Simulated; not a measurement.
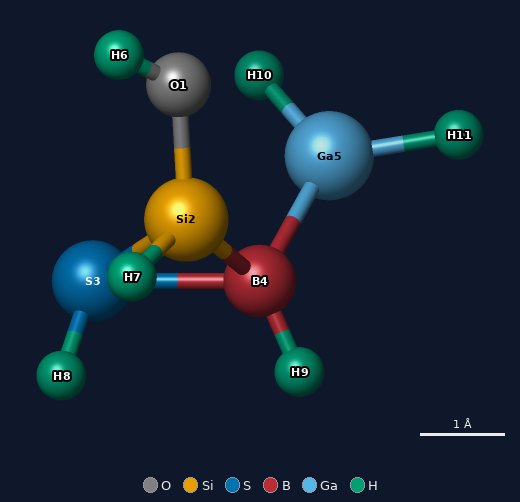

Figure 1. The input geometry (ball-and-stick view, seen at a tilt; atoms are numbered from 1 in the order of the input). Sticks mark near contacts.

**Molecular dynamics of GaBSiH6SO (part 1 of 2)**

System: GaBSiH6SO.
Method: RKS BLYP-d3bjatm/6-31G*.

The geometry comes from this level: PBE0-D4/def2-TZVP. Figures and captions count atoms from 1; the log counts them from 0 in places.

### The input
```yaml
crystal:
  periodic: [false, false, false]
  atoms:
    - {symbol: O, position_ang: [-1.188130, -0.215046, 1.712333]}
    - {symbol: Si, position_ang: [0.261904, -0.592131, 1.050193]}
    - {symbol: S, position_ang: [0.092593, -1.523330, -1.016287]}
    - {symbol: B, position_ang: [0.870634, 0.293667, -0.538268]}
    - {symbol: Ga, position_ang: [-0.479815, 1.761917, -1.105222]}
    - {symbol: H, position_ang: [-1.635861, -0.873342, 2.247129]}
    - {symbol: H, position_ang: [0.932552, -1.636776, 1.870368]}
    - {symbol: H, position_ang: [1.139348, -2.345924, -0.798762]}
    - {symbol: H, position_ang: [2.031744, 0.395742, -0.799491]}
    - {symbol: H, position_ang: [-1.874828, 1.453011, -1.781081]}
    - {symbol: H, position_ang: [-0.150141, 3.282232, -0.840932]}
basis:
  gaussian: {orbitals: "6-31G*"}
hamiltonian: {xc: {name: BLYP}, dispersion: d3bjatm}
md: {timestep: 0.5 fs, n_steps: 20, ensemble: nve, temperature: 300, initial_velocities: maxwell_boltzmann, seed: 46}
```

Run on 4 threads of Intel Xeon, 15 GiB of memory available, shared host.

Launch command:
```bash
dft run in.yaml --threads 4 --pin off --events-out ev --progress --plain --max-ram 10444MiB
```

### The program's output
```
Functional definition: BLYP
  name "BLYP"
  cite "Becke, Phys. Rev. A 38, 3098 (1988) doi:10.1103/PhysRevA.38.3098"
  cite "Lee, Yang & Parr, Phys. Rev. B 37, 785 (1988) doi:10.1103/PhysRevB.37.785"
  parameter beta = 0.0042
  parameter a = 0.04918
  parameter b = 0.132
  parameter c = 0.2533
  parameter d = 0.349
  exchange = b88_x(beta = beta)
  correlation = lyp_c(a = a, b = b, c = c, d = d)
1356 factors; their error is unknown
mean field evaluation 1: about -73894.3570 eV, gradient 7.1e1 eV
mean field evaluation 2: about -73854.6932 eV, gradient 1.5e2 eV
mean field evaluation 4: about -73904.0622 eV, gradient 1.4e1 eV
mean field evaluation 8: about -73904.4971 eV, gradient 3.1e-1 eV
mean field evaluation 16: about -73904.4260 eV, gradient 4.3e-4 eV
mean field -73904.42598496 eV, -2715.9375607282 hartree, gradient 3.3e-5 eV, S^2 0.000000; 0 other end points of the search recorded, 0 dependent functions left out
the calculation of the forces begins
reference -73904.42640951 eV, -2715.9375763302 hartree; 40, 40 occupied and 75, 75 virtual orbitals, 1356 factors
md step     0: t =     0.00 fs  T =   300.0 K  F+E_penalty+E_count = -73905.09624890 eV  E_kin = 0.349002 eV  conserved = -73904.74724690 eV  (29 SCF iters)
these checks for a lower state are left out or cut short: starts, cluster_reference, orbital_swaps, neighbouring_geometries, increment
1356 factors; their error is unknown
mean field -73904.39858835 eV, -2715.9365539215 hartree, gradient 1.5e-5 eV, S^2 0.000000; 0 other end points of the search recorded, 0 dependent functions left out
[... from here on the field's lines of each further geometry are left out, up to the last ...]
md step     1: t =     0.50 fs  T =   277.1 K  F+E_penalty+E_count = -73905.06905427 eV  E_kin = 0.322332 eV  conserved = -73904.74672261 eV  (31 SCF iters)
md step     2: t =     1.00 fs  T =   248.7 K  F+E_penalty+E_count = -73905.03538412 eV  E_kin = 0.289287 eV  conserved = -73904.74609672 eV  (31 SCF iters)
md step     3: t =     1.50 fs  T =   223.0 K  F+E_penalty+E_count = -73905.00507413 eV  E_kin = 0.259427 eV  conserved = -73904.74564683 eV  (31 SCF iters)
md step     4: t =     2.00 fs  T =   206.0 K  F+E_penalty+E_count = -73904.98519257 eV  E_kin = 0.239662 eV  conserved = -73904.74553052 eV  (31 SCF iters)
md step     5: t =     2.50 fs  T =   199.4 K  F+E_penalty+E_count = -73904.97765267 eV  E_kin = 0.231952 eV  conserved = -73904.74570109 eV  (31 SCF iters)
md step     6: t =     3.00 fs  T =   201.0 K  F+E_penalty+E_count = -73904.97984445 eV  E_kin = 0.233853 eV  conserved = -73904.74599186 eV  (31 SCF iters)
md step     7: t =     3.50 fs  T =   207.1 K  F+E_penalty+E_count = -73904.98714244 eV  E_kin = 0.240895 eV  conserved = -73904.74624770 eV  (31 SCF iters)
md step     8: t =     4.00 fs  T =   214.0 K  F+E_penalty+E_count = -73904.99531871 eV  E_kin = 0.248923 eV  conserved = -73904.74639561 eV  (31 SCF iters)
md step     9: t =     4.50 fs  T =   219.5 K  F+E_penalty+E_count = -73905.00176069 eV  E_kin = 0.255325 eV  conserved = -73904.74643565 eV  (31 SCF iters)
md step    10: t =     5.00 fs  T =   222.7 K  F+E_penalty+E_count = -73905.00553876 eV  E_kin = 0.259132 eV  conserved = -73904.74640715 eV  (31 SCF iters)
md step    11: t =     5.50 fs  T =   223.9 K  F+E_penalty+E_count = -73905.00682101 eV  E_kin = 0.260461 eV  conserved = -73904.74636024 eV  (31 SCF iters)
md step    12: t =     6.00 fs  T =   223.3 K  F+E_penalty+E_count = -73905.00609281 eV  E_kin = 0.259755 eV  conserved = -73904.74633817 eV  (31 SCF iters)
md step    13: t =     6.50 fs  T =   221.0 K  F+E_penalty+E_count = -73905.00348313 eV  E_kin = 0.257117 eV  conserved = -73904.74636580 eV  (31 SCF iters)
md step    14: t =     7.00 fs  T =   216.6 K  F+E_penalty+E_count = -73904.99838981 eV  E_kin = 0.251949 eV  conserved = -73904.74644128 eV  (31 SCF iters)
md step    15: t =     7.50 fs  T =   208.9 K  F+E_penalty+E_count = -73904.98953562 eV  E_kin = 0.243004 eV  conserved = -73904.74653167 eV  (31 SCF iters)
md step    16: t =     8.00 fs  T =   196.8 K  F+E_penalty+E_count = -73904.97552860 eV  E_kin = 0.228958 eV  conserved = -73904.74657096 eV  (31 SCF iters)
md step    17: t =     8.50 fs  T =   180.0 K  F+E_penalty+E_count = -73904.95589596 eV  E_kin = 0.209415 eV  conserved = -73904.74648098 eV  (31 SCF iters)
md step    18: t =     9.00 fs  T =   159.9 K  F+E_penalty+E_count = -73904.93226676 eV  E_kin = 0.186052 eV  conserved = -73904.74621495 eV  (30 SCF iters)
md step    19: t =     9.50 fs  T =   140.3 K  F+E_penalty+E_count = -73904.90899475 eV  E_kin = 0.163175 eV  conserved = -73904.74581926 eV  (31 SCF iters)
the calculation of the forces begins
reference -73904.23120164 eV, -2715.9304025732 hartree; 40, 40 occupied and 75, 75 virtual orbitals, 1356 factors
1356 factors; their error is unknown
mean field evaluation 192: about -73904.2307 eV, gradient 1.4e-1 eV
mean field -73904.23077064 eV, -2715.9303867344 hartree, gradient 1.6e-5 eV, S^2 0.000000; 1 other end points of the search recorded, 0 dependent functions left out
the calculation of the forces begins
reference -73904.23120164 eV, -2715.9304025732 hartree; 40, 40 occupied and 75, 75 virtual orbitals, 1356 factors
md step    20: t =    10.00 fs  T =   126.2 K  F+E_penalty+E_count = -73904.89231715 eV  E_kin = 0.146857 eV  conserved = -73904.74546065 eV  (30 SCF iters)
```

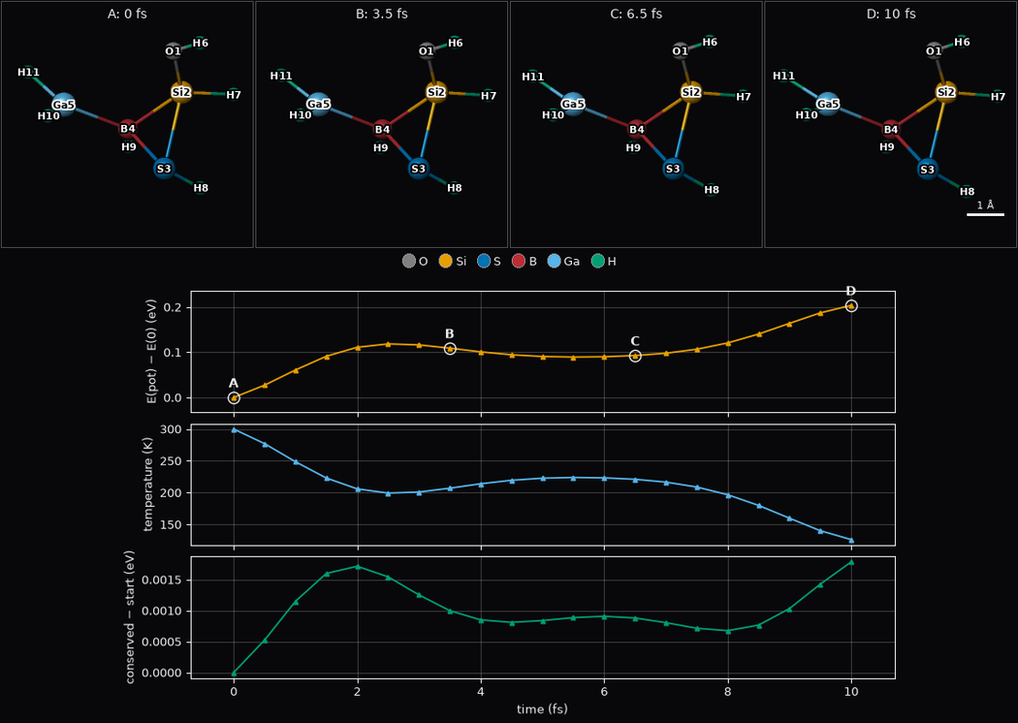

Figure 2. Frames of the molecular dynamics (ball-and-stick, seen at an oblique angle) above the curves, on which the letters mark them. The trajectory kept here has 21 frames over 10 fs. The temperature starts at 300 K, ranges from 126 to 300 K and averages 193 K over the second half. The potential energy ends 0.204 eV above its first value. The conserved quantity stays within 0.0018 eV. After an unweighted best fit of the last frame on the first, the root-mean-square displacement is 0.10 Å.

```
Total energy: -73904.89274815 eV, -2715.9547139590 hartree
Atom 0 at    -1.220256    -0.153962     1.676708 Å, force     0.904868     0.619832    -0.607713 eV/Å
Atom 1 at     0.273633    -0.613763     1.068077 Å, force     0.677366     0.745625    -0.456625 eV/Å
Atom 2 at     0.101323    -1.533062    -1.028641 Å, force     0.811427    -1.285407    -0.177767 eV/Å
Atom 3 at     0.873098     0.290564    -0.560249 Å, force    -0.853355    -0.036534     0.707491 eV/Å
Atom 4 at    -0.482657     1.756887    -1.088728 Å, force    -0.557566     0.883483    -0.716533 eV/Å
Atom 5 at    -1.614129    -0.796134     2.255010 Å, force    -0.867872    -0.985412     0.960251 eV/Å
Atom 6 at     1.081925    -1.621967     1.849592 Å, force    -0.455429    -0.015517     0.141317 eV/Å
Atom 7 at     1.201181    -2.452061    -0.831302 Å, force    -0.975994     0.881533    -0.197923 eV/Å
Atom 8 at     1.958286     0.495848    -0.914392 Å, force     0.980459     0.006717    -0.158549 eV/Å
Atom 9 at    -1.926504     1.580028    -1.842809 Å, force     0.269237    -0.161257     0.278252 eV/Å
Atom 10 at    -0.182350     3.393165    -1.063904 Å, force     0.066858    -0.653064     0.227799 eV/Å
Dipole moment:     0.176239    -0.866896     0.618141 e Å
```

### Trajectory as extended XYZ (Å, eV, eV/Å), 21 frames, from step=0 to step=20
```
11
Properties=species:S:1:pos:R:3:forces:R:3 step=0 time_fs=0.0 energy=-73905.09625 temperature=300.0
O    -1.1881   -0.2150    1.7123   -0.5356   0.9476  -0.0345
Si    0.2619   -0.5921    1.0502    0.7688   0.1063   0.1771
S     0.0926   -1.5233   -1.0163   -0.5057  -0.3493  -0.6389
B     0.8706    0.2937   -0.5383    0.1796   0.3661  -0.0422
Ga   -0.4798    1.7619   -1.1052    0.0867  -0.0845   0.0056
H    -1.6359   -0.8733    2.2471   -0.4422  -0.6465   0.5014
H     0.9326   -1.6368    1.8704    0.1201  -0.2064   0.1016
H     1.1393   -2.3459   -0.7988    0.3992  -0.3691  -0.0017
H     2.0317    0.3957   -0.7995    0.1036   0.0246  -0.0194
H    -1.8748    1.4530   -1.7811   -0.2071  -0.0254  -0.0889
H    -0.1501    3.2822   -0.8409    0.0326   0.2366   0.0401
11
Properties=species:S:1:pos:R:3:forces:R:3 step=1 time_fs=0.5 energy=-73905.06905 temperature=277.1
O    -1.1889   -0.2124    1.7100   -0.2895   1.2269  -0.2869
Si    0.2616   -0.5934    1.0512    0.8301   0.1586   0.1023
S     0.0936   -1.5237   -1.0164   -0.8343  -0.1118  -0.6996
B     0.8694    0.2926   -0.5393    0.3745   0.3979  -0.0686
Ga   -0.4799    1.7618   -1.1043    0.0886  -0.2243  -0.0262
H    -1.6286   -0.8646    2.2433   -0.6869  -0.9666   0.7822
H     0.9443   -1.6342    1.8672    0.0814  -0.2064   0.1167
H     1.1270   -2.3390   -0.8021    0.7194  -0.6108   0.0647
H     2.0377    0.4036   -0.8094   -0.1058  -0.0122   0.0413
H    -1.8710    1.4630   -1.7824   -0.2632  -0.0583  -0.1099
H    -0.1569    3.2725   -0.8566    0.0858   0.4071   0.0840
11
Properties=species:S:1:pos:R:3:forces:R:3 step=2 time_fs=1.0 energy=-73905.03538 temperature=248.7
O    -1.1898   -0.2096    1.7077   -0.1295   1.3874  -0.4426
Si    0.2614   -0.5947    1.0522    0.8925   0.1994   0.0362
S     0.0946   -1.5241   -1.0166   -1.1354   0.1089  -0.7540
B     0.8683    0.2917   -0.5404    0.5518   0.4281  -0.0931
Ga   -0.4801    1.7617   -1.1034    0.0846  -0.3610  -0.0584
H    -1.6230   -0.8583    2.2413   -0.8428  -1.1652   0.9638
H     0.9562   -1.6320    1.8642    0.0386  -0.1985   0.1253
H     1.1164   -2.3336   -0.8052    1.0126  -0.8333   0.1257
H     2.0435    0.4114   -0.8193   -0.2978  -0.0491   0.0999
H    -1.8679    1.4728   -1.7841   -0.3121  -0.0892  -0.1272
H    -0.1634    3.2637   -0.8720    0.1374   0.5724   0.1244
11
Properties=species:S:1:pos:R:3:forces:R:3 step=3 time_fs=1.5 energy=-73905.00507 temperature=223.0
O    -1.1906   -0.2066    1.7052   -0.0860   1.3844  -0.4610
Si    0.2612   -0.5960    1.0532    0.9559   0.2286  -0.0214
S     0.0955   -1.5245   -1.0169   -1.3769   0.2880  -0.7958
B     0.8674    0.2908   -0.5416    0.7029   0.4547  -0.1129
Ga   -0.4802    1.7615   -1.1025    0.0746  -0.4873  -0.0907
H    -1.6194   -0.8547    2.2417   -0.8800  -1.1963   1.0056
H     0.9682   -1.6304    1.8616   -0.0077  -0.1833   0.1279
H     1.1082   -2.3302   -0.8081    1.2470  -1.0114   0.1747
H     2.0485    0.4192   -0.8289   -0.4638  -0.0843   0.1537
H    -1.8655    1.4824   -1.7860   -0.3515  -0.1173  -0.1400
H    -0.1696    3.2563   -0.8871    0.1854   0.7242   0.1599
11
Properties=species:S:1:pos:R:3:forces:R:3 step=4 time_fs=2.0 energy=-73904.98519 temperature=206.0
O    -1.1915   -0.2033    1.7028   -0.1621   1.2094  -0.3322
Si    0.2612   -0.5972    1.0543    1.0193   0.2469  -0.0708
S     0.0962   -1.5249   -1.0172   -1.5293   0.4019  -0.8189
B     0.8665    0.2901   -0.5427    0.8222   0.4763  -0.1261
Ga   -0.4803    1.7614   -1.1016    0.0585  -0.5949  -0.1230
H    -1.6180   -0.8539    2.2445   -0.7952  -1.0512   0.8970
H     0.9801   -1.6292    1.8593   -0.0564  -0.1619   0.1252
H     1.1030   -2.3292   -0.8105    1.3931  -1.1215   0.2057
H     2.0524    0.4267   -0.8381   -0.5979  -0.1164   0.2008
H    -1.8639    1.4917   -1.7883   -0.3800  -0.1421  -0.1472
H    -0.1754    3.2506   -0.9018    0.2277   0.8535   0.1895
11
Properties=species:S:1:pos:R:3:forces:R:3 step=5 time_fs=2.5 energy=-73904.97765 temperature=199.4
O    -1.1924   -0.1999    1.7002   -0.3324   0.8944  -0.0817
Si    0.2612   -0.5985    1.0553    1.0806   0.2563  -0.1126
S     0.0969   -1.5252   -1.0176   -1.5725   0.4342  -0.8194
B     0.8659    0.2894   -0.5439    0.9068   0.4917  -0.1312
Ga   -0.4804    1.7612   -1.1007    0.0366  -0.6757  -0.1553
H    -1.6184   -0.8557    2.2494   -0.6129  -0.7623   0.6630
H     0.9920   -1.6284    1.8572   -0.1068  -0.1358   0.1182
H     1.1011   -2.3309   -0.8125    1.4311  -1.1470   0.2149
H     2.0549    0.4339   -0.8469   -0.6970  -0.1445   0.2399
H    -1.8632    1.5007   -1.7909   -0.3960  -0.1631  -0.1481
H    -0.1806    3.2470   -0.9161    0.2626   0.9518   0.2125
```

Run time: the run behind this (11 atoms in its input) needed 19 s (wall time) on 4 threads of Intel Xeon 6975P-C. The machine was shared, and the program was a development build.
